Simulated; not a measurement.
# Bands by layer and vacuum level of trilayer T-HfS2, part 3 of 3

Aim: the bands that angle-resolved photoemission would see on trilayer T-HfS2, and the vacuum level.

DFT, PBEsol, plane-wave PAW, default files, scalar-relativistic (the session's first sound run).

So far, gap on the k-mesh (eV): step 3 (relaxing the atoms) 1.06; step 4 (bands by layer) 1.03.

## 5. With spin–orbit coupling

This step: DFT, PBEsol, plane-wave PAW, default files, with spin-orbit coupling.

Spin–orbit coupling splits and shifts levels of heavy atoms, so the bands are solved again with spinors.

File input.yaml:

```yaml
crystal:
  lattice:
    - [3.6396641799, 0.0, 0.0]
    - [-1.81983209, 3.1520416411, 0.0]
    - [0.0, 0.0, 29.9699311543]
  atoms:
    - { symbol: S, position: [0.3333333333, 0.6666666667, 0.7318423979] }
    - { symbol: Hf, position: [0.0, 0.0, 0.6844615594] }
    - { symbol: S, position: [0.6666666667, 0.3333333333, 0.6371094171] }
    - { symbol: S, position: [0.3333333333, 0.6666666667, 0.547258899] }
    - { symbol: Hf, position: [0.0, 0.0, 0.5] }
    - { symbol: S, position: [0.6666666667, 0.3333333333, 0.452741101] }
    - { symbol: S, position: [0.3333333333, 0.6666666667, 0.3628905829] }
    - { symbol: Hf, position: [0.0, 0.0, 0.3155384406] }
    - { symbol: S, position: [0.6666666667, 0.3333333333, 0.2681576021] }
kpoints:
  mp_grid: { grid: [12, 12, 1] }
  band_path:
    path:
      - [0.3333333333333, 0.3333333333333, 0.0]
      - [0.0, 0.0, 0.0]
      - [0.5, 0.0, 0.0]
      - [0.3333333333333, 0.3333333333333, 0.0]
    npoints: 20
scf:
  occupations: { method: fermi_dirac, width: 0.02 }
  n_extra_bands: 24
hamiltonian:
  xc: pbesol
  pseudopotentials: { kind: paw_fr }
output:
  forces: true
  write_potential: true
  volumetric_format: []
  fatbands: true
magnetization:
  noncollinear: true
  spin_orbit: true
```

Started as:

```sh
dft run input.yaml --threads 4 --pin off --max-ram 12288MiB --backend cpu --events-out ev --progress --plain --runs-dir out
```

Numbers of over 12 decimals in the logs are rounded to 6 here.

What it wrote:

```text
[...]
non-collinear run that drives no moment, with spin-orbit: no starting moment large enough to seed its density (crystal.atoms[].spin), no starting occupations that ask for one, no magnetisation constraint and no magnetic field, so the semilocal B_xc is pinned to zero
Crystal: 9 atoms, lattice volume = 343.826 Å³
Basis set: ecut = 420 eV, 6641 PW (Γ), exchange–correlation on 50×50×432 points (8 copies of the dense FFT grid, shifted against one another)
Bands: 138, of which v1, the nominal top of the filled ones, is band 114 counted from 1 (113 counted from 0)
Symmetry: 12 space group operations + 12 with time reversal
[...]
k-points: 19 of 144
Projection manifold: j_resolved (fully-relativistic pseudo-atomic orbitals)
[...]
SCF iter   1: F=—  HF=-52174.670653 eV  |F-HF|=—  |Δ(HF+E_count)|=         —  Δρ=3.84e-2  dr2=7.72e0  dr2_m=0.00e0 (ungated)  ethr=3.10e-3  |M|=0.00e0 ∫|m|=0.00e0 μB  |m|>n=0.0e0 m-floor=0.0e0 τ_xc=0.0e0  β_m=0.30  ⟨swp⟩=7.1  Hψ=6604  notcnv=0  defer=54
[...]
spin=Noncollinear: Resta preconditioning applied to the charge; magnetization (m_x, m_y, m_z) channels mix plain (no charge-response kernel on spin).
SCF iter   2: F=—  HF=-52172.962848 eV  |F-HF|=—  |Δ(HF+E_count)|=    1.71e0  Δρ=2.35e-2  dr2=2.49e0  dr2_m=0.00e0 (ungated)  ethr=3.10e-3  |M|=0.00e0 ∫|m|=0.00e0 μB  |m|>n=0.0e0 m-floor=0.0e0 τ_xc=0.0e0  β_m=0.48  ⟨swp⟩=2.2  Hψ=1934  notcnv=0  defer=318
[...]
SCF iter  11: F=-52172.271420 eV  HF=-52172.271420 eV  |F-HF|=1.90e-8  |Δ(HF+E_count)|=   4.56e-9  Δρ=2.08e-6  dr2=2.09e-8  dr2_m=0.00e0 (ungated)  ethr=8.77e-11  |M|=0.00e0 ∫|m|=0.00e0 μB  |m|>n=0.0e0 m-floor=0.0e0 τ_xc=0.0e0  ⟨swp⟩=21.0  Hψ=12379  notcnv=0
SCF 1 converged in 11 iterations: F = -52172.271420 eV  dr2 = 2.09e-8
[...]
SCF converged after 11 iterations
Magnetization: |M| = 0.0000 μB,  M = (+0.0000, +0.0000, +0.0000) μB
Absolute magnetization: 0.0000 μB (∫|m|)
  site 0: m = (+0.0000, +0.0000, +0.0000) μB, |m| = 0.0000 μB  (R = 1.05 Å)
  site 1: m = (+0.0000, +0.0000, +0.0000) μB, |m| = 0.0000 μB  (R = 1.05 Å)
  site 2: m = (+0.0000, +0.0000, +0.0000) μB, |m| = 0.0000 μB  (R = 1.05 Å)
  site 3: m = (+0.0000, +0.0000, +0.0000) μB, |m| = 0.0000 μB  (R = 1.05 Å)
  site 4: m = (+0.0000, +0.0000, +0.0000) μB, |m| = 0.0000 μB  (R = 1.05 Å)
  site 5: m = (+0.0000, +0.0000, +0.0000) μB, |m| = 0.0000 μB  (R = 1.05 Å)
  site 6: m = (+0.0000, +0.0000, +0.0000) μB, |m| = 0.0000 μB  (R = 1.05 Å)
  site 7: m = (+0.0000, +0.0000, +0.0000) μB, |m| = 0.0000 μB  (R = 1.05 Å)
  site 8: m = (+0.0000, +0.0000, +0.0000) μB, |m| = 0.0000 μB  (R = 1.05 Å)
Free energy (F): -52172.271420 eV
[...]
Internal energy: -52172.271420 eV  (E = F + TS)
E sigma→0 (E₀):  -52172.271420 eV
Fermi energy:    3.217728 eV
[...]
--- Forces (eV/Å), atoms counted from 1 ---
  atom   1  S     -0.00000000     0.00000000     0.05868318
  atom   2  Hf     0.00000000    -0.00000000     0.08061532
  atom   3  S      0.00000000    -0.00000000     0.04053345
  atom   4  S     -0.00000000     0.00000000    -0.00729921
  atom   5  Hf     0.00000000     0.00000000     0.00000000
  atom   6  S      0.00000000    -0.00000000     0.00729921
  atom   7  S     -0.00000000     0.00000000    -0.04053345
  atom   8  Hf    -0.00000000     0.00000000    -0.08061532
  atom   9  S      0.00000000    -0.00000000    -0.05868318
  max |Σ_I F_I| component: 1.39e-17 eV/Å
--- Band table (eV; the first three rows and the last of 19) ---
  k-point 0: bands = [... 110 lower, 2.6171, 2.6171, 2.6810, 2.6810, 4.4352, 4.4352, 4.4600, 4.4600, ... 20 higher]
  k-point 1: bands = [... 110 lower, 2.3578, 2.3578, 2.6993, 2.6993, 4.4734, 4.4734, 4.5215, 4.5215, ... 20 higher]
  k-point 2: bands = [... 110 lower, 2.1912, 2.1912, 2.5915, 2.5915, 4.3376, 4.3376, 4.3927, 4.3927, ... 20 higher]
  k-point 18: bands = [... 110 lower, 0.8805, 0.8805, 1.0366, 1.0366, 5.0389, 5.0389, 5.1661, 5.1661, ... 20 higher]
```

The job ended after 10 min (4 threads of Arm Neoverse V1, shared host; peak memory 4.1 GiB; 40 min of CPU time).

This step gave:

| Quantity | Value |
| --- | --- |
| free energy | -52172.2714 eV |
| Fermi energy | 3.218 eV |
| gap on the k-mesh | 1.029 eV |
| gap on the path | 1.028 eV |
| least direct gap on the path | 1.747 eV |
| valence top on path | 7.00e-4 eV |
| ionisation potential, upper face | 6.205 eV |
| upper vacuum level less the lowest empty level (Kohn–Sham affinity) | 5.176 eV |
| ionisation potential, lower face | 6.205 eV |

Electronic bands along the path, in eV, zero at the valence-band maximum; v1 is the highest filled band, c1 the lowest empty one:

| point | v4 | v3 | v2 | v1 | c1 | c2 | c3 | c4 |
| --- | --- | --- | --- | --- | --- | --- | --- | --- |
| K | -1.82 | -1.82 | -1.66 | -1.66 | 2.34 | 2.34 | 2.47 | 2.47 |
| Γ | -0.08 | -0.08 | -0.02 | -0.02 | 1.74 | 1.74 | 1.76 | 1.76 |
| M | -1.22 | -1.22 | -0.86 | -0.86 | 1.03 | 1.03 | 1.07 | 1.07 |
| K | -1.82 | -1.82 | -1.66 | -1.66 | 2.34 | 2.34 | 2.47 | 2.47 |

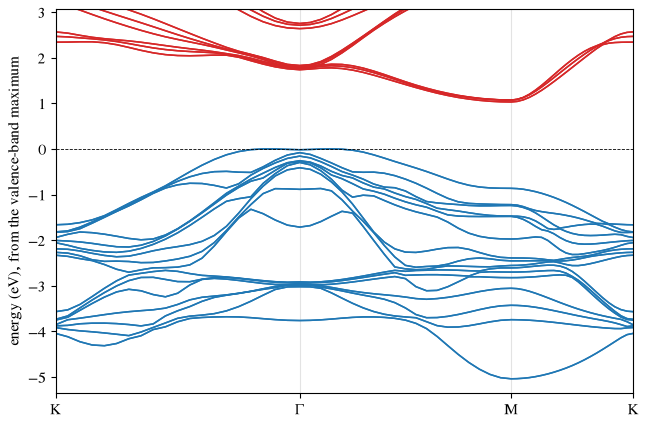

Electronic bands along the path; lines of filled and empty bands in two colours.

The two runs compared:

| quantity | this run | base run | difference |
| --- | --- | --- | --- |
| ionisation potential, upper face (eV) | 6.205 | 6.215 | -0.01000 |
| upper vacuum level less the lowest empty level (Kohn–Sham affinity) (eV) | 5.1761 | 5.1806 | -0.00450 |
| gap on the k-mesh (eV) | 1.0289 | 1.0345 | -0.00555 |

The path shows an indirect gap of 1.03 eV (valence top between Γ and M, conduction bottom at M). The least direct gap is 1.75 eV.

## 6. Results

```
ionisation potential                                                         : 6.21 eV
electron affinity (Kohn–Sham)                                                : 5.18 eV
Hf 5d centre of the filled part above −10 eV, from the plotted curve, middle : -2.94 eV
```

What this shows: The valence top of trilayer T-HfS2 lies 6.21 eV below the vacuum and the lowest empty level 5.18 eV without spin–orbit coupling (6.21 and 5.18 eV with it). The gap on the path is indirect, from a point between K and Γ to M; with spin–orbit coupling it is indirect, from a point between Γ and M to M, 1.03 eV. At 21.2 eV the valence spectrum has its highest listed peak within 9.95 eV at 2.6 eV (S 3p). At 1486.7 eV the valence spectrum has its highest listed peak within 13 eV at 12.0 eV (Hf 4f). The shell named is the one with most of the intensity, cross sections included, not always the one with most states there. In the main run, from 1486.7 eV towards hard X-rays the S 3s share grows by 15 points, as its cross section falls more slowly with photon energy than those of the shells it gains on. With spin-orbit coupling on, the ionisation potential stays within 0.02 eV. The structure comes from a computed Materials Project entry, not from a measurement. The in-plane lattice is the parent's, not this functional's own, and band edges are sensitive to such strain. Semilocal functionals put filled localised shells such as Hf 4f too near the top of the filled states. The affinity uses the Kohn–Sham gap, which is too small, so the true affinity is lower and the true ionisation potential usually higher.

[Logs are printed without paths, hosts, clocks, repeated set-up lines and the standing remarks that a program may print on its own settings, such as how far it seeks lower states.]

[Hosts, paths, dates, database ids (printed as entryN), source tags and the programs' standing remarks are cut or masked in the printed files.]

[Maps of the electrostatic potential energy from the program leave out the sawtooth potential of an applied field or a dipole correction, so their vacuum need not be flat; work functions include it.]
